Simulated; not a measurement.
# V_O-H (+1) in a 72-atom cell of SiO2 (P3_121)

Wanted: the geometry of V_O-H at charge +1 in SiO2 (P3_121), and the states that it brings. We take a cell of 72 host atoms with 1 O taken out and 1 H put in.

Method: plane-wave PAW DFT, r2SCAN; relaxation and single points of a defect supercell at fixed charge in a uniform background.

## (1) The structure

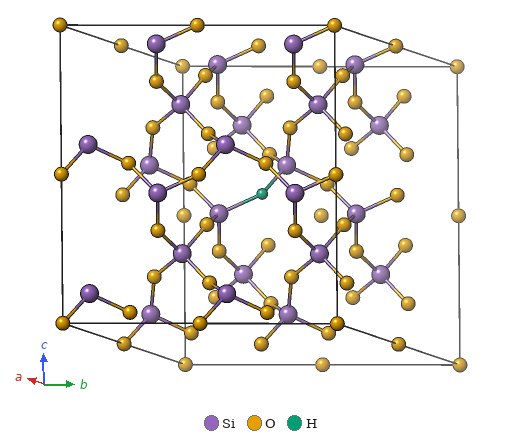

Start, viewed slightly off an axis; silicon purple, oxygen orange, hydrogen teal. Bonds to atoms that aren't drawn are left out. Some periodic images of atoms are drawn too.

The cell holds 72 atoms: 24 Si, 47 O and 1 H. Cell: a = 9.842 Å, b = 9.842 Å, c = 10.833 Å, α = 90.0°, β = 90.0°, γ = 120.0°. It derives from SiO2 (space group P3_121). Nearest the centre at fractional (0.293, 0.428, 0.559): H72 at 0.09 Å, Si10 at 1.61 Å, Si29 at 1.62 Å, O15 at 2.62 Å, O33 at 2.62 Å, O9 at 2.62 Å, O34 at 2.64 Å, O4 at 2.65 Å. The cell carries charge +1.

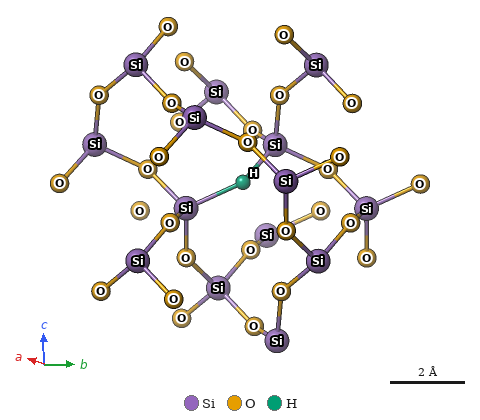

The atoms within 5 Å of the centre. Bonds to atoms that aren't drawn are left out.

The host's dielectric constants go in as inputs: (2.49, 2.49, 2.52) for the electrons alone, (4.64, 4.64, 4.86) with the ions, computed on the host (DFPT, PBEsol, on the r2SCAN cell), and a cell off the functional's own equilibrium shifts the ionic part.

The cell's shortest repeat is 9.8 Å.

## (2) Relaxation, r2SCAN

Each atom starts 0.05 Å or so off its site in a random direction. Forces are taken at one point at (¼, ¼, ¼). The cell holds 1 electron fewer than the neutral one, with a uniform background that keeps it neutral on the whole.

Input file qp1.relax/input.yaml:

```yaml
crystal:
  lattice:
    - [9.84220413, 0.0, 0.0]
    - [-4.92110207, 8.52359881, 0.0]
    - [0.0, 0.0, 10.83306953]
  atoms:
    - { symbol: Si, position: [0.26551436, 0.26551436, 0.0] }
    - { symbol: Si, position: [0.0, 0.23448564, 0.33333333] }
    - { symbol: Si, position: [0.23448564, 0.0, 0.16666667] }
    - { symbol: O, position: [0.13451903, 0.2066065, 0.39229212] }
    - { symbol: O, position: [0.2933935, 0.42791253, 0.05895878] }
    - { symbol: O, position: [0.07208747, 0.36548097, 0.22562545] }
    - { symbol: O, position: [0.2066065, 0.13451903, 0.10770788] }
    - { symbol: O, position: [0.36548097, 0.07208747, 0.27437455] }
    - { symbol: O, position: [0.42791253, 0.2933935, 0.44104122] }
    - { symbol: Si, position: [0.26551436, 0.26551436, 0.5] }
    - { symbol: Si, position: [0.0, 0.23448564, 0.83333333] }
    - { symbol: Si, position: [0.23448564, 0.0, 0.66666667] }
    - { symbol: O, position: [0.13451903, 0.2066065, 0.89229212] }
    - { symbol: O, position: [0.07208747, 0.36548097, 0.72562545] }
    - { symbol: O, position: [0.2066065, 0.13451903, 0.60770788] }
    - { symbol: O, position: [0.36548097, 0.07208747, 0.77437455] }
    - { symbol: O, position: [0.42791253, 0.2933935, 0.94104122] }
    - { symbol: Si, position: [0.26551436, 0.76551436, 0.0] }
    - { symbol: Si, position: [0.0, 0.73448564, 0.33333333] }
    - { symbol: Si, position: [0.23448564, 0.5, 0.16666667] }
    - { symbol: O, position: [0.13451903, 0.7066065, 0.39229212] }
    - { symbol: O, position: [0.2933935, 0.92791253, 0.05895878] }
    - { symbol: O, position: [0.07208747, 0.86548097, 0.22562545] }
    - { symbol: O, position: [0.2066065, 0.63451903, 0.10770788] }
    - { symbol: O, position: [0.36548097, 0.57208747, 0.27437455] }
    - { symbol: O, position: [0.42791253, 0.7933935, 0.44104122] }
    - { symbol: Si, position: [0.26551436, 0.76551436, 0.5] }
    - { symbol: Si, position: [0.0, 0.73448564, 0.83333333] }
    - { symbol: Si, position: [0.23448564, 0.5, 0.66666667] }
    - { symbol: O, position: [0.13451903, 0.7066065, 0.89229212] }
    - { symbol: O, position: [0.2933935, 0.92791253, 0.55895878] }
    - { symbol: O, position: [0.07208747, 0.86548097, 0.72562545] }
    - { symbol: O, position: [0.2066065, 0.63451903, 0.60770788] }
    - { symbol: O, position: [0.36548097, 0.57208747, 0.77437455] }
    - { symbol: O, position: [0.42791253, 0.7933935, 0.94104122] }
    - { symbol: Si, position: [0.76551436, 0.26551436, 0.0] }
    - { symbol: Si, position: [0.5, 0.23448564, 0.33333333] }
    - { symbol: Si, position: [0.73448564, 0.0, 0.16666667] }
    - { symbol: O, position: [0.63451903, 0.2066065, 0.39229212] }
    - { symbol: O, position: [0.7933935, 0.42791253, 0.05895878] }
    - { symbol: O, position: [0.57208747, 0.36548097, 0.22562545] }
    - { symbol: O, position: [0.7066065, 0.13451903, 0.10770788] }
    - { symbol: O, position: [0.86548097, 0.07208747, 0.27437455] }
    - { symbol: O, position: [0.92791253, 0.2933935, 0.44104122] }
    - { symbol: Si, position: [0.76551436, 0.26551436, 0.5] }
    - { symbol: Si, position: [0.5, 0.23448564, 0.83333333] }
    - { symbol: Si, position: [0.73448564, 0.0, 0.66666667] }
    - { symbol: O, position: [0.63451903, 0.2066065, 0.89229212] }
    - { symbol: O, position: [0.7933935, 0.42791253, 0.55895878] }
    - { symbol: O, position: [0.57208747, 0.36548097, 0.72562545] }
    - { symbol: O, position: [0.7066065, 0.13451903, 0.60770788] }
    - { symbol: O, position: [0.86548097, 0.07208747, 0.77437455] }
    - { symbol: O, position: [0.92791253, 0.2933935, 0.94104122] }
    - { symbol: Si, position: [0.76551436, 0.76551436, 0.0] }
    - { symbol: Si, position: [0.5, 0.73448564, 0.33333333] }
    - { symbol: Si, position: [0.73448564, 0.5, 0.16666667] }
    - { symbol: O, position: [0.63451903, 0.7066065, 0.39229212] }
    - { symbol: O, position: [0.7933935, 0.92791253, 0.05895878] }
    - { symbol: O, position: [0.57208747, 0.86548097, 0.22562545] }
    - { symbol: O, position: [0.7066065, 0.63451903, 0.10770788] }
    - { symbol: O, position: [0.86548097, 0.57208747, 0.27437455] }
    - { symbol: O, position: [0.92791253, 0.7933935, 0.44104122] }
    - { symbol: Si, position: [0.76551436, 0.76551436, 0.5] }
    - { symbol: Si, position: [0.5, 0.73448564, 0.83333333] }
    - { symbol: Si, position: [0.73448564, 0.5, 0.66666667] }
    - { symbol: O, position: [0.63451903, 0.7066065, 0.89229212] }
    - { symbol: O, position: [0.7933935, 0.92791253, 0.55895878] }
    - { symbol: O, position: [0.57208747, 0.86548097, 0.72562545] }
    - { symbol: O, position: [0.7066065, 0.63451903, 0.60770788] }
    - { symbol: O, position: [0.86548097, 0.57208747, 0.77437455] }
    - { symbol: O, position: [0.92791253, 0.7933935, 0.94104122] }
    - { symbol: H, position: [0.294817, 0.436772, 0.562337] }
  host:
    repeats: [2, 2, 2]
    atoms:
      - { symbol: Si, position: [0.53102872, 0.53102872, 0.0] }
      - { symbol: Si, position: [0.0, 0.46897128, 0.66666667] }
      # ... 7 more atoms of the perfect host
total_charge: 1
basis:
  ecutwfc: 500
  xc_grid: 2
hamiltonian:
  xc: r2scan
  pseudopotentials: { kind: paw, paw: { folder: soft_1 } }
kpoints:
  mp_grid: { grid: [1, 1, 1], shift: [0.25, 0.25, 0.25] }
scf:
  occupations: { method: fixed }
  max_iter: 80
output:
  forces: true
  charged_corrections:
    epsilon: [2.49, 2.49, 2.52]
    static_epsilon: [4.64, 4.64, 4.86]
    defect_position: [0.293394, 0.427913, 0.558959]
relax:
  f_tol: 0.02
  max_steps: 80
  random_displacement: { amplitude: 0.05, seed: 8143 }
checkpoint:
  write: "../qp1.relax.run"
  compress: false
  write_wavefunctions: true
  write_every: 100000
```

The run is started by

```
dft run input.yaml --threads 8 --pin off --max-ram 15073MiB --backend cpu --events-out ev --progress --plain --runs-dir out
```

Numbers of over 12 decimals in the logs are rounded to 6 here.

The program printed:

```text
[... repeated set-up lines and file paths are left out, and long positions are rounded to six places ...]
Engine: dft, aarch64-unknown-linux-gnu
Pseudopotentials: kind: paw
Pseudopotential: Si, paw, valence charge 4, recommended cutoff 500 eV (meta_gga), soft_1/Si.paw
Pseudopotential: O, paw, valence charge 6, recommended cutoff 500 eV (meta_gga), soft_1/O.paw
Pseudopotential: H, paw, valence charge 1, recommended cutoff 500 eV (meta_gga), soft_1/H.paw
Functional definition: r2SCAN
  parameter k0 = 0.174
  parameter k1 = 0.065
  parameter a1 = 4.9479
  exchange = r2scan_x(k0 = k0, k1 = k1, a1 = a1)
  correlation = r2scan_c
Crystal: 72 atoms, lattice volume = 908.797 Å³
Basis set: ecut = 500 eV, 23025 PW (Γ), exchange–correlation on 144×144×160 points (8 copies of the dense FFT grid, shifted against one another)
Bands: 261, of which v1, the nominal top of the filled ones, is band 189 counted from 1 (188 counted from 0)
Symmetry: 1 space group operations
k-points: 1
Non-local potential: Si, projectors of the file, l = 0: 2, l = 1: 2, l = 2: 1
Non-local potential: O, projectors of the file, l = 0: 2, l = 1: 2, l = 2: 1
Non-local potential: H, projectors of the file, l = 0: 2, l = 1: 1
PAW form: soft (Blöchl's): semilocal exchange-correlation on the pseudo side does not see the compensation charge
PAW frozen core: Si, regenerated for the run's functional (the file was generated under x = pbe(κ = 0.804, μ = 0.219515), c = pbe(β = 0.066725))
PAW frozen core: O, regenerated for the run's functional (the file was generated under x = pbe(κ = 0.804, μ = 0.219515), c = pbe(β = 0.066725))
PAW one-centre angular grid: Si, 302 points (default); XC on 160 Gauss nodes
PAW one-centre angular grid: O, 302 points (default); XC on 160 Gauss nodes
PAW one-centre angular grid: H, 302 points (default); XC on 160 Gauss nodes
Initial density: superposition of atomic densities (chi_scale 0.1, normalization cell, long waves kept (reshape's long-wave potential 0.26 eV rms))
Initial wavefunctions: pseudopotential atomic-orbital guess
Functional: x = r2scan, c = r2scan; τ floored in thin density (d = 2e-4 eV/Å³)
SCF iter   1: F=—  HF=-42200.530497 eV  |F-HF|=—  |Δ(HF+E_count)|=         —  Δρ=1.35e-1  dr2=1.51e2  dr2_τ=1.66e1  ethr=3.10e-3  ⟨swp⟩=5.0  Hψ=856  notcnv=0  defer=69
preconditioner: auto → Resta (q_TF=auto, 2.357 Å⁻¹)  ε∞=2.6  [insulator: Δε(μ)=5.831 eV  Ē_g=19.165 eV  n_scr=212 (ndim 8)  ℏωp=23.9 eV  f_vac=0.003  ε∞_Penn≈2.6]
SCF iter   2: F=—  HF=-42164.388568 eV  |F-HF|=—  |Δ(HF+E_count)|=    3.61e1  Δρ=4.50e-2  dr2=8.93e0  dr2_τ=3.13e0  ethr=3.10e-3  ⟨swp⟩=4.0  Hψ=610  notcnv=0  defer=69
SCF iter   3: F=—  HF=-42167.434089 eV  |F-HF|=—  |Δ(HF+E_count)|=    3.05e0  Δρ=2.23e-2  dr2=2.47e0  dr2_τ=1.77e-1  ethr=2.36e-3  ⟨swp⟩=2.0  Hψ=196  notcnv=0  defer=69
SCF iter   4: F=—  HF=-42167.911477 eV  |F-HF|=—  |Δ(HF+E_count)|=   4.77e-1  Δρ=3.30e-3  dr2=6.99e-2  dr2_τ=9.89e-3  ethr=6.55e-4  ⟨swp⟩=3.0  Hψ=340  notcnv=0  defer=70
SCF iter   5: F=—  HF=-42167.909106 eV  |F-HF|=—  |Δ(HF+E_count)|=   2.37e-3  Δρ=1.17e-3  dr2=8.82e-3  dr2_τ=1.19e-3  ethr=1.85e-5  ⟨swp⟩=4.0  Hψ=463  notcnv=0  defer=70
SCF iter   6: F=—  HF=-42167.913613 eV  |F-HF|=—  |Δ(HF+E_count)|=   4.51e-3  Δρ=2.92e-4  dr2=6.57e-4  dr2_τ=6.99e-5  ethr=2.33e-6  ⟨swp⟩=2.0  Hψ=384  notcnv=0  defer=70
SCF iter   7: F=—  HF=-42167.914112 eV  |F-HF|=—  |Δ(HF+E_count)|=   4.99e-4  Δρ=1.41e-4  dr2=1.32e-4  dr2_τ=1.70e-5  ethr=1.74e-7  ⟨swp⟩=2.0  Hψ=384  notcnv=0  defer=70
SCF iter   8: F=-42167.914121 eV  HF=-42167.914116 eV  |F-HF|=5.20e-6  |Δ(HF+E_count)|=   3.86e-6  Δρ=2.98e-5  dr2=6.01e-6  dr2_τ=5.76e-7  ethr=2.65e-9  ⟨swp⟩=4.0  Hψ=1018  notcnv=0
SCF 1 converged in 8 iterations: F = -42167.914121 eV  dr2 = 6.01e-6
  greatest PAW one-centre occupation: 0.874 electrons in one spin orbital (limit 2), on the O atom at site 24 (counted from 0), in its partial waves of l = 0
relax step   1: F+E_penalty+E_count = -42167.91412075 eV  Δ(F+E_penalty+E_count) = +0.000e0 eV  max|allowed force component| = 5.222e0 eV/Å  Δτ_max = 0.0000 Å  (8 SCF iters, dr2 threshold 1.00e-5 eV, accepted)
[... the SCF cycles and remarks between the steps are left out from here to the last step ...]
relax step   2: F+E_penalty+E_count = -42170.06696329 eV  Δ(F+E_penalty+E_count) = -2.153e0 eV  max|allowed force component| = 3.068e0 eV/Å  Δτ_max = 0.0793 Å  (6 SCF iters, dr2 threshold 1.00e-4 eV, accepted)
relax step   3: F+E_penalty+E_count = -42171.60250384 eV  Δ(F+E_penalty+E_count) = -1.536e0 eV  max|allowed force component| = 8.517e-1 eV/Å  Δτ_max = 0.2000 Å  (6 SCF iters, dr2 threshold 1.00e-4 eV, accepted)
relax step   4: F+E_penalty+E_count = -42171.68895122 eV  Δ(F+E_penalty+E_count) = -8.645e-2 eV  max|allowed force component| = 2.742e-1 eV/Å  Δτ_max = 0.0731 Å  (6 SCF iters, dr2 threshold 5.59e-5 eV, accepted)
relax step   5: F+E_penalty+E_count = -42171.70049061 eV  Δ(F+E_penalty+E_count) = -1.154e-2 eV  max|allowed force component| = 1.196e-1 eV/Å  Δτ_max = 0.0589 Å  (6 SCF iters, dr2 threshold 5.79e-6 eV, accepted)
relax step   6: F+E_penalty+E_count = -42171.70427912 eV  Δ(F+E_penalty+E_count) = -3.789e-3 eV  max|allowed force component| = 3.588e-2 eV/Å  Δτ_max = 0.0270 Å  (7 SCF iters, dr2 threshold 1.48e-6 eV, accepted)
relax step   7: F+E_penalty+E_count = -42171.70459049 eV  Δ(F+E_penalty+E_count) = -3.114e-4 eV  max|allowed force component| = 3.336e-2 eV/Å  Δτ_max = 0.0176 Å  (7 SCF iters, accepted)
SCF iter   1: F=—  HF=-42171.703967 eV  |F-HF|=—  |Δ(HF+E_count)|=         —  Δρ=4.17e-4  dr2=1.23e-3  dr2_τ=8.86e-3  ethr=2.63e-6  ⟨swp⟩=6.0  Hψ=520  notcnv=0  defer=70
SCF iter   2: F=—  HF=-42171.704263 eV  |F-HF|=—  |Δ(HF+E_count)|=   2.96e-4  Δρ=2.37e-4  dr2=3.86e-4  dr2_τ=1.32e-5  ethr=3.25e-7  ⟨swp⟩=3.0  Hψ=461  notcnv=0  defer=70
SCF iter   3: F=—  HF=-42171.704201 eV  |F-HF|=—  |Δ(HF+E_count)|=   6.23e-5  Δρ=6.48e-5  dr2=2.18e-5  dr2_τ=5.03e-6  ethr=1.02e-7  ⟨swp⟩=2.0  Hψ=383  notcnv=0  defer=66
SCF iter   4: F=—  HF=-42171.704932 eV  |F-HF|=—  |Δ(HF+E_count)|=   7.31e-4  Δρ=2.40e-5  dr2=2.54e-6  dr2_τ=2.95e-7  ethr=5.77e-9  ⟨swp⟩=2.0  Hψ=386  notcnv=0  defer=63
SCF iter   5: F=—  HF=-42171.704934 eV  |F-HF|=—  |Δ(HF+E_count)|=   1.59e-6  Δρ=8.80e-6  dr2=5.39e-7  dr2_τ=8.30e-8  ethr=6.72e-10  ⟨swp⟩=2.0  Hψ=387  notcnv=0  defer=63
SCF iter   6: F=-42171.704933 eV  HF=-42171.704933 eV  |F-HF|=5.24e-9  |Δ(HF+E_count)|=   6.90e-8  Δρ=1.97e-6  dr2=2.69e-8  dr2_τ=2.16e-9  ethr=2.65e-11  ⟨swp⟩=3.0  Hψ=982  notcnv=0
SCF 8 converged in 6 iterations: F = -42171.704933 eV  dr2 = 2.69e-8
relax step   8: F+E_penalty+E_count = -42171.70493343 eV  Δ(F+E_penalty+E_count) = -3.429e-4 eV  max|allowed force component| = 1.106e-2 eV/Å  Δτ_max = 0.0074 Å  (6 SCF iters, accepted)
NSCF: frozen V_eff on 1 k-points
the band table was solved once a step of the walk had ended and its energy, with any forces and stress, was formed, with the checks that follow a solve (1389 applications of the Hamiltonian). They found nothing against the state; [...]
iter 1 solved again at ethr=7.14e-12 eV; its pass at ethr=3.10e-3 eV (dr2=2.70e-8 eV) is discarded
SCF iter   1: F=—  HF=-42171.704933 eV  |F-HF|=—  |Δ(HF+E_count)|=         —  Δρ=1.97e-6  dr2=2.70e-8  dr2_τ=2.16e-9  ethr=7.14e-12  ⟨swp⟩=1.0  Hψ=728  notcnv=0
SCF iter   2: F=-42171.704933 eV  HF=-42171.704933 eV  |F-HF|=7.06e-10  |Δ(HF+E_count)|=  2.76e-10  Δρ=9.12e-7  dr2=6.49e-9  dr2_τ=2.34e-10  ethr=7.13e-12  ⟨swp⟩=3.0  Hψ=626  notcnv=0
SCF 9 converged in 2 iterations: F = -42171.704933 eV  dr2 = 6.49e-9
NSCF: frozen V_eff on 1 k-points
the band table was solved once a step of the walk had ended and its energy, with any forces and stress, was formed, with the checks that follow a solve (926 applications of the Hamiltonian). They found nothing against the state; [...]
SCF converged after 2 iterations
Free energy (F): -42171.704933 eV
Harris-Foulkes:  -42171.704933 eV  (|F-HF|=7.06e-10)
Internal energy: -42171.704933 eV  (E = F + TS)
E sigma→0 (E₀):  -42171.704933 eV
Fermi energy:    1.969230 eV
--- Per-component energies (eV) ---
  E_band       = -1937.956027
  E_kinetic    = 9225.757271
  E_local      = -23266.127184  (includes V_loc(G=0)·N_el)
  E_nonlocal   = 2936.877512
  E_hartree    = 8562.633917
  E_xc         = -4648.967176
  E_vxc        = -6118.416948  (∫ρ·V_xc dr)
  E_paw        = -20238.265645  (= ΣΔE_a)
  E_vpaw       = -2223.775908  (= ΣTr[D̂ρ^β])
  E_aug_tail   = 0.013332  (compensation charges beyond the density's cutoff)
  E_vtau       = 382.447782  (kinetic-family band-sum trace: ∫τ·v_τ [+ j·A + Jᵃ·Aᵃ] dr)
  E_ewald      = -14740.291333
  E_core_change = -3.335627  (= ΣΔE_core)
  E_smearing   = -0.000000  (= −TS)
  E_closure    = 0.000000  (closes the sum)
  E_deformation_potential = 11.775856  (in the stress; not in F)
  Σ components = -42171.704933   (vs F -42171.704933, Δ=0.00e0)
--- Forces (eV/Å), atoms counted from 1 ---
  atom   1  Si     0.00093576    -0.00161123    -0.00126976
  atom   2  Si    -0.00094401     0.00142109     0.00167446
  [... 1 atom left out ...]
  atom   4  O      0.00029311    -0.00341143    -0.00613319
  [... 4 atoms left out ...]
  atom   9  O     -0.01109257    -0.00037161     0.01049140
  atom  10  Si     0.00518355    -0.00254581    -0.00312172
  [... 3 atoms left out ...]
  atom  14  O     -0.00413947    -0.00715334     0.00166552
  atom  15  O      0.00571478    -0.00096994     0.00633649
  [... 9 atoms left out ...]
  atom  25  O      0.00033391     0.00180806     0.00212786
  [... 3 atoms left out ...]
  atom  29  Si    -0.00034379     0.00775651     0.00850055
  [... 3 atoms left out ...]
  atom  33  O      0.00244509    -0.00208154     0.00027815
  atom  34  O      0.00031033    -0.00586981    -0.00409136
  [... 37 atoms left out ...]
  atom  72  H      0.00008119     0.00837596     0.00017103
  max |Σ_I F_I| component: 9.12e-4 eV/Å
--- Charged-cell corrections in eV (Makov–Payne, q = +1.000 e, ε = [4.640, 4.640, 4.860]) ---
  F (periodic)     = -42171.704933  (uncorrected; the corrections below are reported, never added to it)
  E_corr1          = +0.447975  (monopole, q²α_M/2ε̄L, of the cell on which ε is isotropic)
  F Makov-Payne    = -42171.256959  (F + E_corr1; no measured alignment; for a localised charge, not one spread in a band: unchecked)
  no potential alignment in this run, which stands beside a crystal: run the host's input off dft write-host-input, and read the two finished runs by dft place-levels (neither reads a slab, a wire or a sheet, whose cell leaves a vacuum)
--- Band table (eV) ---
  k-point 0: bands = ["-18.3654", "-18.2527", "-18.0874", "-18.0533", [... 253 left out ...] "14.7901", "14.8514", "14.8990", "14.9507"]
--- Relaxed structure (8 steps of the walk, 8 accepted, 0 SCFs on fresh bases) ---
  F+E_penalty+E_count = -42171.70493343 eV   max|allowed force component| = 1.106e-2 eV/Å
  atoms:
    - { symbol: Si, position: [0.265386, 0.265856, 0.001419] }
    - { symbol: Si, position: [-0.005154, 0.240166, 0.332763] }
    [... 1 atom left out ...]
    - { symbol: O, position: [0.130891, 0.218812, 0.400355] }
    [... 4 atoms left out ...]
    - { symbol: O, position: [0.427416, 0.301103, 0.439162] }
    - { symbol: Si, position: [0.262296, 0.253698, 0.498977] }
    [... 3 atoms left out ...]
    - { symbol: O, position: [0.073192, 0.355196, 0.720483] }
    - { symbol: O, position: [0.208606, 0.131235, 0.608938] }
    [... 9 atoms left out ...]
    - { symbol: O, position: [0.365394, 0.573419, 0.275364] }
    [... 3 atoms left out ...]
    - { symbol: Si, position: [0.232272, 0.498639, 0.673403] }
    [... 3 atoms left out ...]
    - { symbol: O, position: [0.211487, 0.618713, 0.590796] }
    - { symbol: O, position: [0.370647, 0.569404, 0.771103] }
    [... 37 atoms left out ...]
    - { symbol: H, position: [0.292675, 0.412684, 0.570465] }
```

The job ended after 69 s (8 threads of Arm Neoverse V2, shared host; peak memory 2.1 GiB).

[end of part 1 of 2]

[Logs are printed without paths, hosts, clocks, repeated set-up lines and the standing remarks that a program may print on its own settings, such as how far it seeks lower states.]

[Hosts, paths, dates, database ids (printed as entryN), source tags and the programs' standing remarks are cut or masked in the printed files.]

[A defect's name tells the site on which it was built; relaxed atoms can leave that site.]

[For some hosts the program warned that the k-mesh of the response run may be too coarse for force constants and the static dielectric constant; such warnings are not shown here.]
